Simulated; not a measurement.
# Lu on the Zn site in ZnCl₂: how the atoms around it move

Lu on the Zn site in ZnCl₂, a crystal with space group I4̄2d: charge state +1, in a supercell of 72 atoms. The atoms were relaxed with PBEsol.

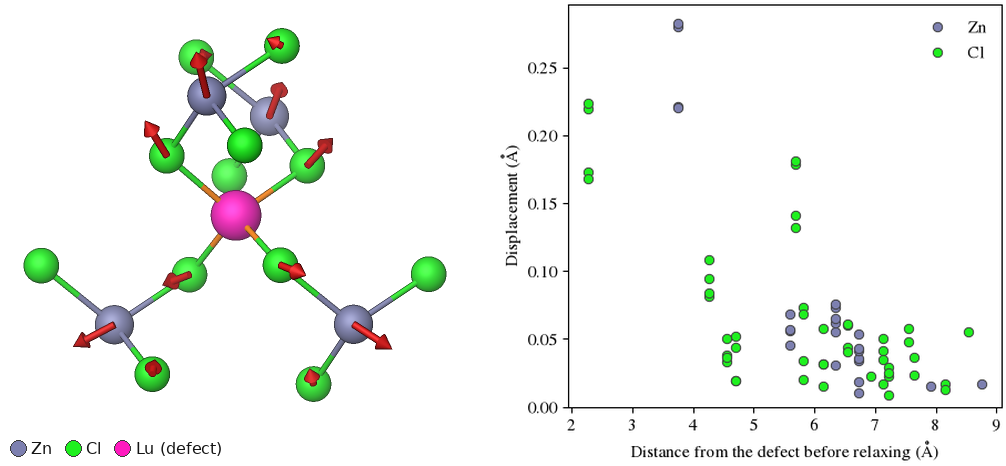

Left: the surroundings of the defect before relaxing, with arrows 5 times as long as the displacements. Right: how far each other atom moves.

The nearest neighbours of the Lu atom are four Cl. Their distance from it grows from 2.27 to 2.45 Å on average. The largest displacement of another atom is 0.28 Å; beyond 6.3 Å, half the shortest distance between a defect and its periodic image, no atom moves by more than 0.07 Å.

Measured cost: 3.5 min on 4 threads of Arm Neoverse V2, shared host (relaxation of atoms, PBEsol, LuZn23Cl48, 72 atoms, charge +1, k-mesh 1×1×1, cutoff 420 eV).
